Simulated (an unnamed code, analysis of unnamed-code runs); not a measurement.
**H_O (0) in a 96-atom cell of Li2O (Fm-3m)**

Aim: the structure, spin and electronic states of H_O in Li2O (Fm-3m) with charge 0. The model is a cell of 96 host atoms with 1 O taken out and 1 H put in.

Calculated with the unnamed code; plane-wave PAW DFT, r2SCAN; relaxation and single points of a defect supercell.

## 1. The structure

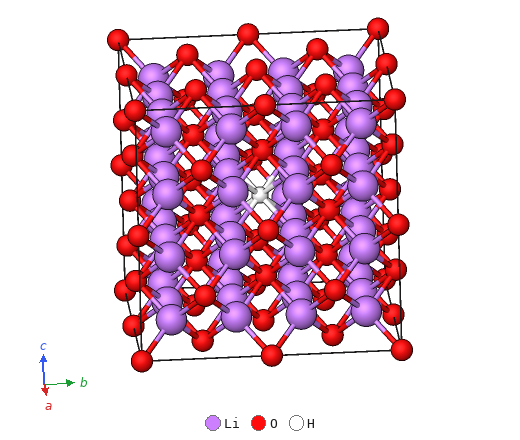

The starting structure, seen slightly off an axis (lithium purple, oxygen red, hydrogen white). Some periodic images of atoms are drawn too.

The cell holds 96 atoms: 64 Li, 31 O and 1 H. Its edges and angles: a = 9.146 Å, b = 9.146 Å, c = 9.146 Å, α = 90.0°, β = 90.0°, γ = 90.0°. It derives from Li2O (space group Fm-3m). Nearest the centre at fractional (0.500, 0.500, 0.500): H93 at 0.00 Å, Li4 at 1.98 Å, Li31 at 1.98 Å, Li20 at 1.98 Å, Li54 at 1.98 Å, Li62 at 1.98 Å, Li73 at 1.98 Å, Li39 at 1.98 Å.

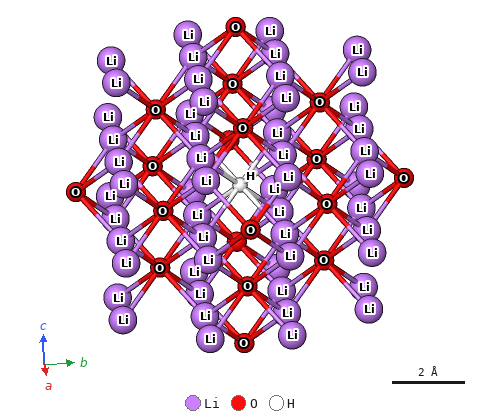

The atoms within 5 Å of the centre.

The host's dielectric constants go in as inputs: 2.93 for the electrons alone, 6.74 with the ions, computed on the host (DFPT, PBEsol, on the LDA cell), and a cell off the functional's own equilibrium shifts the ionic part.

The cell's shortest repeat is 9.1 Å.

The run is spin-polarised, with the moment locked to 1 μB.

## 2. Geometry, r2SCAN

Each atom starts 0.05 Å or so off its site in a random direction: a symmetric start keeps its symmetry, and would miss off-centre moves and Jahn–Teller distortions. Forces are taken at the zone centre alone. The electron count is odd, so at least one spin is unpaired; this run locks the moment at 1 μB.

q0_M1.relax_smeared/input.yaml reads:

```yaml
crystal:
  lattice:
    - [9.14563335, 0.0, 0.0]
    - [0.0, 9.14563335, 0.0]
    - [0.0, 0.0, 9.14563335]
  atoms:
    - { symbol: Li, position: [0.125, 0.125, 0.375] }
    - { symbol: Li, position: [0.125, 0.375, 0.125] }
[... 1 atom line left out ...]
    - { symbol: Li, position: [0.375, 0.375, 0.375] }
[... 1 atom line left out ...]
    - { symbol: Li, position: [0.125, 0.375, 0.375] }
    - { symbol: Li, position: [0.375, 0.125, 0.375] }
    - { symbol: Li, position: [0.375, 0.375, 0.125] }
[... 5 atom lines left out ...]
    - { symbol: Li, position: [0.125, 0.375, 0.625] }
    - { symbol: Li, position: [0.375, 0.125, 0.625] }
    - { symbol: Li, position: [0.375, 0.375, 0.875] }
[... 3 atom lines left out ...]
    - { symbol: Li, position: [0.375, 0.375, 0.625] }
[... 3 atom lines left out ...]
    - { symbol: O, position: [0.25, 0.25, 0.5] }
    - { symbol: Li, position: [0.125, 0.625, 0.375] }
[... 1 atom line left out ...]
    - { symbol: Li, position: [0.375, 0.625, 0.125] }
    - { symbol: Li, position: [0.375, 0.875, 0.375] }
[... 2 atom lines left out ...]
    - { symbol: Li, position: [0.375, 0.625, 0.375] }
[... 3 atom lines left out ...]
    - { symbol: O, position: [0.25, 0.5, 0.25] }
[... 3 atom lines left out ...]
    - { symbol: Li, position: [0.375, 0.625, 0.625] }
[... 1 atom line left out ...]
    - { symbol: Li, position: [0.125, 0.625, 0.625] }
[... 1 atom line left out ...]
    - { symbol: Li, position: [0.375, 0.625, 0.875] }
    - { symbol: Li, position: [0.375, 0.875, 0.625] }
[... 2 atom lines left out ...]
    - { symbol: O, position: [0.25, 0.5, 0.75] }
    - { symbol: O, position: [0.25, 0.75, 0.5] }
    - { symbol: Li, position: [0.625, 0.125, 0.375] }
    - { symbol: Li, position: [0.625, 0.375, 0.125] }
[... 1 atom line left out ...]
    - { symbol: Li, position: [0.875, 0.375, 0.375] }
[... 1 atom line left out ...]
    - { symbol: Li, position: [0.625, 0.375, 0.375] }
[... 3 atom lines left out ...]
    - { symbol: O, position: [0.5, 0.25, 0.25] }
[... 3 atom lines left out ...]
    - { symbol: Li, position: [0.625, 0.375, 0.625] }
[... 2 atom lines left out ...]
    - { symbol: Li, position: [0.625, 0.125, 0.625] }
    - { symbol: Li, position: [0.625, 0.375, 0.875] }
[... 1 atom line left out ...]
    - { symbol: Li, position: [0.875, 0.375, 0.625] }
[... 1 atom line left out ...]
    - { symbol: O, position: [0.5, 0.25, 0.75] }
[... 1 atom line left out ...]
    - { symbol: O, position: [0.75, 0.25, 0.5] }
    - { symbol: Li, position: [0.625, 0.625, 0.375] }
[... 3 atom lines left out ...]
    - { symbol: Li, position: [0.625, 0.625, 0.125] }
    - { symbol: Li, position: [0.625, 0.875, 0.375] }
    - { symbol: Li, position: [0.875, 0.625, 0.375] }
[... 2 atom lines left out ...]
    - { symbol: O, position: [0.5, 0.75, 0.25] }
    - { symbol: O, position: [0.75, 0.5, 0.25] }
[... 1 atom line left out ...]
    - { symbol: Li, position: [0.625, 0.625, 0.875] }
    - { symbol: Li, position: [0.625, 0.875, 0.625] }
    - { symbol: Li, position: [0.875, 0.625, 0.625] }
[... 1 atom line left out ...]
    - { symbol: Li, position: [0.625, 0.625, 0.625] }
[... 3 atom lines left out ...]
    - { symbol: H, position: [0.5, 0.5, 0.5] }
    - { symbol: O, position: [0.5, 0.75, 0.75] }
    - { symbol: O, position: [0.75, 0.5, 0.75] }
    - { symbol: O, position: [0.75, 0.75, 0.5] }
  host:
    repeats: [2, 2, 2]
    atoms:
      - { symbol: Li, position: [0.25, 0.25, 0.75] }
      - { symbol: Li, position: [0.25, 0.75, 0.25] }
      # ... 10 more atoms of the perfect host
basis:
  ecutwfc: 500
  xc_grid: 2
hamiltonian:
  xc: r2scan
kpoints:
  mp_grid: { grid: [1, 1, 1] }
magnetization:
  spin_polarized: true
  initial_magnetization: 1
  spin_locking: { lock_magnetization: hard }
scf:
  occupations: { method: fermi_dirac, width: 0.01 }
  max_iter: 100
output:
  forces: true
  charged_corrections:
    epsilon: 2.93
    static_epsilon: 6.74
    defect_position: [0.5, 0.5, 0.5]
relax:
  f_tol: 0.01
  max_steps: 80
  random_displacement: { amplitude: 0.05, seed: 8962 }
checkpoint:
  write: "../q0_M1.relax_smeared.run"
  compress: false
  write_wavefunctions: true
  write_every: 100000
```

Launch:

```
dft run input.yaml --threads 4 --pin off --max-ram 14131MiB --backend cpu --events-out ev --progress --plain --runs-dir out
```

Numbers of over 12 decimals in the logs are rounded to 6 here.

What it wrote:

```text
[... repeated set-up lines and file paths are left out, and long positions are rounded to six places ...]
Warning: This run holds its total moment fixed (magnetization.spin_locking.lock_magnetization: hard) and mixes its density by anderson or broyden (scf.mixing.algorithm, typed or taken by auto). [...]
Engine: dft, aarch64-unknown-linux-gnu
Pseudopotentials: kind: paw
Pseudopotential: Li, paw, valence charge 3, recommended cutoff 500 eV (meta_gga), Li.paw
Pseudopotential: O, paw, valence charge 6, recommended cutoff 500 eV (meta_gga), O.paw
Pseudopotential: H, paw, valence charge 1, recommended cutoff 500 eV (meta_gga), H.paw
Functional definition: r2SCAN
  parameter k0 = 0.174
  parameter k1 = 0.065
  parameter a1 = 4.9479
  exchange = r2scan_x(k0 = k0, k1 = k1, a1 = a1)
  correlation = r2scan_c
Crystal: 96 atoms, lattice volume = 764.965 Å³
Basis set: ecut = 500 eV, 19549 PW (Γ), exchange–correlation on 144×144×144 points (8 copies of the dense FFT grid, shifted against one another)
Bands: 286, of which v1, the nominal top of the filled ones, is band 190 counted from 1 (189 counted from 0)
Symmetry: 1 space group operations
k-points: 1
Non-local potential: Li, projectors of the file, l = 0: 3, l = 1: 2, l = 2: 1
Non-local potential: O, projectors of the file, l = 0: 2, l = 1: 2, l = 2: 1
Non-local potential: H, projectors of the file, l = 0: 2, l = 1: 1
PAW form: soft (Blöchl's): semilocal exchange-correlation on the pseudo side does not see the compensation charge
PAW frozen core: O, regenerated for the run's functional (the file was generated under x = pbe(κ = 0.804, μ = 0.219515), c = pbe(β = 0.066725))
PAW one-centre angular grid: Li, 302 points (default); XC on 327 of its mesh's 2665 points in the sphere
PAW one-centre angular grid: O, 302 points (default); XC on 160 Gauss nodes
PAW one-centre angular grid: H, 302 points (default); XC on 160 Gauss nodes
Initial density: superposition of atomic densities (chi_scale 0.1, normalization cell, long waves kept (reshape's long-wave potential 0.44 eV rms))
Starting moments: Σ|m| = 1 μB on 96 of 96 sites
Initial wavefunctions: pseudopotential atomic-orbital guess
Functional: x = r2scan, c = r2scan; τ floored in thin density (d = 2e-4 eV/Å³)
SCF iter   1: F=—  HF=-30859.022736 eV  |F-HF|=—  |Δ(HF+E_count)|=         —  Δρ=2.68e-2 (↑2.49e-2 ↓2.68e-2)  dr2=1.71e1  dr2_τ=5.91e-1  dr2_m=6.01e-2  M=1.000 μB ∫|m|=1.018 μB  β_m=1.20  ethr=3.10e-3  ⟨swp⟩=6.0  Hψ=2488  notcnv=0  defer=80
preconditioner: auto → Resta (q_TF=auto, 2.427 Å⁻¹)  ε∞=3.1  [insulator: Δε(μ)=0.065 eV  Ē_g=12.642 eV  σ=0.010 eV  W_gap=0.92  n_scr=178 (ndim 8)  ℏωp=18.5 eV  f_vac=0.000  D(μ)=7.29/eV (n_scr^D=26)  ε∞_Penn≈3.1]
spin=Collinear: Resta preconditioning applied to the charge; magnetization (m = ρ↑ − ρ↓) channel mixes plain (no charge-response kernel on spin).
SCF iter   2: F=—  HF=-30866.168894 eV  |F-HF|=—  |Δ(HF+E_count)|=    7.15e0  Δρ=1.96e-2 (↑1.96e-2 ↓1.93e-2)  dr2=9.89e0  dr2_τ=9.20e-2  dr2_m=3.52e-3  M=1.000 μB ∫|m|=1.115 μB  β_m=1.20  ethr=3.10e-3  ⟨swp⟩=2.0  Hψ=860  notcnv=0  defer=180  κ⁻¹=1.0e0(r=1)
SCF iter   3: F=—  HF=-30869.738645 eV  |F-HF|=—  |Δ(HF+E_count)|=    3.57e0  Δρ=8.74e-3 (↑8.10e-3 ↓8.74e-3)  dr2=1.78e0  dr2_τ=2.39e-2  dr2_m=1.00e-2  M=1.000 μB ∫|m|=1.145 μB  β_m=1.20  ethr=2.61e-3  ⟨swp⟩=2.5  Hψ=728  notcnv=0  defer=180  κ⁻¹=1.4e-1(r=2)
SCF iter   4: F=—  HF=-30870.780220 eV  |F-HF|=—  |Δ(HF+E_count)|=    1.04e0  Δρ=3.56e-3 (↑3.56e-3 ↓3.17e-3)  dr2=4.06e-1  dr2_τ=3.38e-3  dr2_m=4.85e-3  M=1.000 μB ∫|m|=1.125 μB  β_m=1.20  ethr=4.70e-4  ⟨swp⟩=2.0  Hψ=859  notcnv=0  defer=181  κ⁻¹=2.6e-2(r=3)
SCF iter   5: F=—  HF=-30870.850159 eV  |F-HF|=—  |Δ(HF+E_count)|=   6.99e-2  Δρ=2.54e-3 (↑2.54e-3 ↓2.23e-3)  dr2=3.17e-1  dr2_τ=4.80e-3  dr2_m=8.79e-4  M=1.000 μB ∫|m|=1.120 μB  β_m=1.20  ethr=1.07e-4  ⟨swp⟩=2.5  Hψ=727  notcnv=0  defer=181  κ⁻¹=2.9e-3(r=4)
SCF iter   6: F=—  HF=-30870.866161 eV  |F-HF|=—  |Δ(HF+E_count)|=   1.60e-2  Δρ=1.39e-3 (↑1.33e-3 ↓1.39e-3)  dr2=8.68e-2  dr2_τ=5.59e-4  dr2_m=1.44e-3  M=1.000 μB ∫|m|=1.116 μB  β_m=1.20  ethr=8.36e-5  ⟨swp⟩=3.5  Hψ=603  notcnv=0  defer=181  κ⁻¹=2.3e-3(r=5)
SCF iter   7: F=—  HF=-30870.904281 eV  |F-HF|=—  |Δ(HF+E_count)|=   3.81e-2  Δρ=1.67e-3 (↑1.67e-3 ↓5.67e-4)  dr2=1.13e-1  dr2_τ=1.58e-4  dr2_m=4.67e-3  M=1.000 μB ∫|m|=1.110 μB  β_m=1.20  ethr=2.29e-5  ⟨swp⟩=3.5  Hψ=829  notcnv=0  defer=180  κ⁻¹=1.5e-3(r=6)
SCF iter   8: F=—  HF=-30870.906819 eV  |F-HF|=—  |Δ(HF+E_count)|=   2.54e-3  Δρ=1.70e-3 (↑1.70e-3 ↓5.66e-4)  dr2=1.20e-1  dr2_τ=1.53e-4  dr2_m=4.65e-3  M=1.000 μB ∫|m|=1.110 μB  β_m=1.20  ethr=2.29e-5  ⟨swp⟩=2.0  Hψ=403  notcnv=0  defer=180  κ⁻¹=1.2e-5(r=7)
SCF iter   9: F=—  HF=-30870.901864 eV  |F-HF|=—  |Δ(HF+E_count)|=   4.96e-3  Δρ=1.84e-3 (↑1.84e-3 ↓5.42e-4)  dr2=1.39e-1  dr2_τ=1.70e-4  dr2_m=5.70e-3  M=1.000 μB ∫|m|=1.113 μB  β_m=1.20  ethr=2.29e-5  ⟨swp⟩=2.5  Hψ=596  notcnv=0  defer=180  κ⁻¹=1.1e-5(r=8)
SCF iter  10: F=—  HF=-30870.897411 eV  |F-HF|=—  |Δ(HF+E_count)|=   4.45e-3  Δρ=2.17e-3 (↑2.17e-3 ↓5.45e-4)  dr2=1.91e-1  dr2_τ=2.19e-4  dr2_m=8.04e-3  M=1.000 μB ∫|m|=1.117 μB  β_m=1.20  ethr=2.29e-5  ⟨swp⟩=3.0  Hψ=602  notcnv=0  defer=180  κ⁻¹=6.8e-6(r=8)
SCF iter  11: F=—  HF=-30870.900895 eV  |F-HF|=—  |Δ(HF+E_count)|=   3.48e-3  Δρ=1.84e-3 (↑1.84e-3 ↓5.14e-4)  dr2=1.38e-1  dr2_τ=1.67e-4  dr2_m=5.74e-3  M=1.000 μB ∫|m|=1.114 μB  β_m=1.20  ethr=2.29e-5  ⟨swp⟩=2.5  Hψ=730  notcnv=0  defer=180  κ⁻¹=3.6e-5(r=8)
SCF iter  12: F=—  HF=-30870.900634 eV  |F-HF|=—  |Δ(HF+E_count)|=   2.61e-4  Δρ=5.01e-4 (↑5.01e-4 ↓2.39e-4)  dr2=3.79e-3  dr2_τ=2.13e-5  dr2_m=6.29e-4  M=1.000 μB ∫|m|=1.114 μB  β_m=1.20  ethr=2.29e-5  ⟨swp⟩=3.5  Hψ=987  notcnv=0  defer=180  κ⁻¹=7.6e-5(r=8)
SCF iter  13: F=—  HF=-30870.904841 eV  |F-HF|=—  |Δ(HF+E_count)|=   4.21e-3  Δρ=7.31e-4 (↑7.31e-4 ↓1.33e-4)  dr2=1.40e-2  dr2_τ=1.94e-5  dr2_m=9.61e-4  M=1.000 μB ∫|m|=1.110 μB  β_m=1.20  ethr=1.00e-6  ⟨swp⟩=2.5  Hψ=1050  notcnv=0  defer=181  κ⁻¹=7.4e-5(r=8)
SCF iter  14: F=—  HF=-30870.906117 eV  |F-HF|=—  |Δ(HF+E_count)|=   1.28e-3  Δρ=4.75e-4 (↑4.75e-4 ↓1.40e-4)  dr2=5.88e-3  dr2_τ=1.24e-5  dr2_m=3.61e-4  M=1.000 μB ∫|m|=1.108 μB  β_m=1.20  ethr=1.00e-6  ⟨swp⟩=2.5  Hψ=779  notcnv=0  defer=181  κ⁻¹=7.8e-5(r=8)
SCF iter  15: F=—  HF=-30870.907253 eV  |F-HF|=—  |Δ(HF+E_count)|=   1.14e-3  Δρ=4.88e-4 (↑4.88e-4 ↓1.02e-4)  dr2=6.81e-3  dr2_τ=9.28e-6  dr2_m=4.28e-4  M=1.000 μB ∫|m|=1.108 μB  β_m=1.20  ethr=1.00e-6  ⟨swp⟩=2.0  Hψ=685  notcnv=0  defer=181  κ⁻¹=1.4e-4(r=8)
[...]
relax step   7: F+E_penalty+E_count = -30872.46154099 eV  Δ(F+E_penalty+E_count) = -3.058e-2 eV  max|allowed force component| = 1.291e-1 eV/Å  Δτ_max = 0.1965 Å  (10 SCF iters, dr2 threshold 3.57e-6 eV, accepted)
relax step   8: F+E_penalty+E_count = -30872.49624772 eV  Δ(F+E_penalty+E_count) = -3.471e-2 eV  max|allowed force component| = 1.148e-1 eV/Å  Δτ_max = 0.1952 Å  (9 SCF iters, dr2 threshold 1.39e-5 eV, accepted)
relax step   9: F+E_penalty+E_count = -30872.51696298 eV  Δ(F+E_penalty+E_count) = -2.072e-2 eV  max|allowed force component| = 1.842e-1 eV/Å  Δτ_max = 0.1878 Å  (9 SCF iters, dr2 threshold 1.04e-5 eV, accepted)
relax step  10: F+E_penalty+E_count = -30872.51478522 eV  Δ(F+E_penalty+E_count) = +2.178e-3 eV  max|allowed force component| = 1.548e-1 eV/Å  Δτ_max = 0.1942 Å  (8 SCF iters, dr2 threshold 2.68e-5 eV, rejected (line search))
relax step  11: F+E_penalty+E_count = -30872.52601306 eV  Δ(F+E_penalty+E_count) = -9.050e-3 eV  max|allowed force component| = 2.132e-2 eV/Å  Δτ_max = 0.0970 Å  (11 SCF iters, accepted)
relax step  12: F+E_penalty+E_count = -30872.52789565 eV  Δ(F+E_penalty+E_count) = -1.883e-3 eV  max|allowed force component| = 3.576e-2 eV/Å  Δτ_max = 0.0970 Å  (10 SCF iters, accepted)
relax step  13: F+E_penalty+E_count = -30872.52881795 eV  Δ(F+E_penalty+E_count) = -9.223e-4 eV  max|allowed force component| = 2.147e-2 eV/Å  Δτ_max = 0.0863 Å  (10 SCF iters, accepted)
relax step  14: F+E_penalty+E_count = -30872.52912165 eV  Δ(F+E_penalty+E_count) = -3.037e-4 eV  max|allowed force component| = 3.851e-3 eV/Å  Δτ_max = 0.0043 Å  (7 SCF iters, dr2 threshold 1.66e-7 eV, accepted)
iter 1 solved again at ethr=1.90e-12 eV; its pass at ethr=3.10e-3 eV (dr2=7.21e-9 eV) is discarded
SCF iter   1: F=—  HF=-30872.529122 eV  |F-HF|=—  |Δ(HF+E_count)|=         —  Δρ=6.37e-7 (↑6.37e-7 ↓6.26e-7)  dr2=7.24e-9  dr2_τ=1.66e-10  dr2_m=1.02e-10  M=1.000 μB ∫|m|=1.069 μB  β_m=1.20  ethr=1.90e-12  ⟨swp⟩=3.0  Hψ=2017  notcnv=0  defer=154
SCF iter   2: F=-30872.529122 eV  HF=-30872.529122 eV  |F-HF|=2.20e-9  |Δ(HF+E_count)|=   2.26e-9  Δρ=4.65e-7 (↑4.65e-7 ↓4.59e-7)  dr2=4.16e-9  dr2_τ=8.49e-11  dr2_m=4.60e-12  M=1.000 μB ∫|m|=1.069 μB  ethr=1.90e-12  ⟨swp⟩=2.0  Hψ=959  notcnv=0
SCF 15 converged in 2 iterations: F = -30872.529122 eV  dr2 = 4.16e-9
relax step  15: F+E_penalty+E_count = -30872.52912165 eV  Δ(F+E_penalty+E_count) = -6.949e-10 eV  max|allowed force component| = 3.857e-3 eV/Å  Δτ_max = 0.0000 Å  (2 SCF iters, accepted)
NSCF: frozen V_eff on 1 k-points
the search or the solves at the SCF's close seem to have found levels that the self-consistency loop had missed (the run counts 1). By its estimate they hold under 1e-12 electrons; where the run keeps them, the occupations were computed again with them
iter 1 solved again at ethr=1.10e-12 eV; its pass at ethr=3.10e-3 eV (dr2=4.17e-9 eV) is discarded
SCF iter   1: F=—  HF=-30872.529122 eV  |F-HF|=—  |Δ(HF+E_count)|=         —  Δρ=4.65e-7 (↑4.65e-7 ↓4.59e-7)  dr2=4.16e-9  dr2_τ=8.49e-11  dr2_m=4.50e-12  M=1.000 μB ∫|m|=1.069 μB  β_m=1.20  ethr=1.10e-12  ⟨swp⟩=2.0  Hψ=1957  notcnv=0
SCF iter   2: F=-30872.529122 eV  HF=-30872.529122 eV  |F-HF|=1.37e-9  |Δ(HF+E_count)|=   1.16e-9  Δρ=3.47e-7 (↑3.47e-7 ↓3.43e-7)  dr2=2.44e-9  dr2_τ=4.60e-11  dr2_m=6.62e-13  M=1.000 μB ∫|m|=1.069 μB  ethr=1.10e-12  ⟨swp⟩=2.0  Hψ=863  notcnv=0
SCF 16 converged in 2 iterations: F = -30872.529122 eV  dr2 = 2.44e-9
NSCF: frozen V_eff on 1 k-points
the band table was solved once a step of the walk had ended and its energy, with any forces and stress, was formed, with the checks that follow a solve (1783 applications of the Hamiltonian). They found nothing against the state; [...]
SCF converged after 2 iterations
Stability not checked: this state was not tested for a lower state beside it, because the mixer in use, unlike msr1, does not test its closes by its own steps (another_mixer; see scf.mixing.algorithm and scf.lower_state_search)
Magnetization: 1.0000 μB (190.0000 up, 189.0000 down)
Absolute magnetization: 1.0699 μB (∫|ρ↑−ρ↓|, with the PAW one-centre terms)
Spin contamination: 0.0048 ħ² per cell (⟨S²⟩ above its minimum at these occupations)
Per-site moments (μB) at R_I (Å): [(0.000285451, 0.810117), (0.000285262, 0.810108), (0.000440711, 0.814973), [... 93 left out ...]
Free energy (F): -30872.529122 eV
Harris-Foulkes:  -30872.529122 eV  (|F-HF|=1.37e-9)
Internal energy: -30872.529122 eV  (E = F + TS)
E sigma→0 (E₀):  -30872.529122 eV
Fermi energy:    6.898440 (↑ 7.311272, ↓ 5.364671) eV
--- Per-component energies (eV) ---
  E_band       = -5853.832988
  E_kinetic    = 7030.758135
  E_local      = -18098.567005  (includes V_loc(G=0)·N_el)
  E_nonlocal   = -644.629972
  E_hartree    = 6058.706401
  E_xc         = -3035.310872
  E_vxc        = -4370.412582  (∫ρ·V_xc dr)
  E_paw        = -6362.139954  (= ΣΔE_a)
  E_vpaw       = -2170.972344  (= ΣTr[D̂ρ^β])
  E_aug_tail   = 0.027427  (compensation charges beyond the density's cutoff)
  E_vtau       = 282.550671  (kinetic-family band-sum trace: ∫τ·v_τ [+ j·A + Jᵃ·Aᵃ] dr)
  E_ewald      = -15820.383114
  E_core_change = -0.990168  (= ΣΔE_core)
  E_smearing   = -0.000000  (= −TS)
  E_closure    = -0.000000  (closes the sum)
  Σ components = -30872.529122   (vs F -30872.529122, Δ=0.00e0)
--- Forces (eV/Å), atoms counted from 1 ---
  atom   1  Li     0.00078169     0.00039677     0.00073036
  atom   2  Li     0.00048323     0.00079951     0.00043220
  [... 1 atom left out ...]
  atom   4  Li     0.00322318     0.00167857     0.00098580
  [... 15 atoms left out ...]
  atom  20  Li     0.00374609     0.00210333    -0.00102454
  [... 10 atoms left out ...]
  atom  31  Li     0.00424614    -0.00090361     0.00239826
  [... 7 atoms left out ...]
  atom  39  Li     0.00433140    -0.00155713    -0.00223752
  [... 14 atoms left out ...]
  atom  54  Li    -0.00124496     0.00260622     0.00291589
  [... 3 atoms left out ...]
  atom  58  O      0.00046696    -0.00189358    -0.00198940
  [... 3 atoms left out ...]
  atom  62  Li    -0.00123149     0.00123435    -0.00283062
  [... 10 atoms left out ...]
  atom  73  Li    -0.00178597    -0.00231127     0.00062544
  [... 15 atoms left out ...]
  atom  89  Li    -0.00160493    -0.00036196    -0.00063412
  [... 3 atoms left out ...]
  atom  93  H     -0.00130598    -0.00072493    -0.00007840
  [... 3 atoms left out ...]
  max |Σ_I F_I| component: 4.52e-2 eV/Å
--- Band table (eV) ---
  k-point 0 ↑: bands = ["-41.5322", "-41.4820", "-41.4819", "-41.4812", [... 278 left out ...] "17.3739", "17.3741", "17.3882", "17.3885"]
  k-point 0 ↓: bands = ["-41.5109", "-41.4732", "-41.4542", "-41.4541", [... 278 left out ...] "17.3857", "17.3859", "17.3921", "17.3988"]
--- Relaxed structure (15 steps of the walk, 14 accepted, 0 SCFs on fresh bases) ---
  F+E_penalty+E_count = -30872.52912165 eV   max|allowed force component| = 3.857e-3 eV/Å
  atoms:
    - { symbol: Li, position: [0.123459, 0.124560, 0.374697] }
    - { symbol: Li, position: [0.123465, 0.375025, 0.124219] }
    [... 1 atom left out ...]
    - { symbol: Li, position: [0.362521, 0.367521, 0.367203] }
    [... 15 atoms left out ...]
    - { symbol: Li, position: [0.362517, 0.367517, 0.632254] }
    [... 10 atoms left out ...]
    - { symbol: Li, position: [0.362520, 0.632575, 0.367179] }
    [... 7 atoms left out ...]
    - { symbol: Li, position: [0.362510, 0.632606, 0.632275] }
    [... 14 atoms left out ...]
    - { symbol: Li, position: [0.633807, 0.370128, 0.369758] }
    [... 3 atoms left out ...]
    - { symbol: O, position: [0.498190, 0.250652, 0.250311] }
    [... 3 atoms left out ...]
    - { symbol: Li, position: [0.633809, 0.370148, 0.629664] }
    [... 10 atoms left out ...]
    - { symbol: Li, position: [0.633842, 0.630018, 0.369801] }
    [... 15 atoms left out ...]
    - { symbol: Li, position: [0.633816, 0.629974, 0.629636] }
    [... 3 atoms left out ...]
    - { symbol: H, position: [0.647833, 0.500064, 0.499702] }
    [... 3 atoms left out ...]
```

Wall time 6.6 min (4 threads of Arm Neoverse V2, shared host); peak memory 2.1 GiB.

(Part 1 of 2 ends here.)

[Logs are printed without paths, hosts, clocks, repeated set-up lines and the standing remarks that a program may print on its own settings, such as how far it seeks lower states.]

[Hosts, paths, dates, database ids (printed as entryN), source tags and the programs' standing remarks are cut or masked in the printed files.]

[A defect's name tells the site on which it was built; relaxed atoms can leave that site.]

[For some hosts the program warned that the k-mesh of the response run may be too coarse for force constants and the static dielectric constant; such warnings are not shown here.]
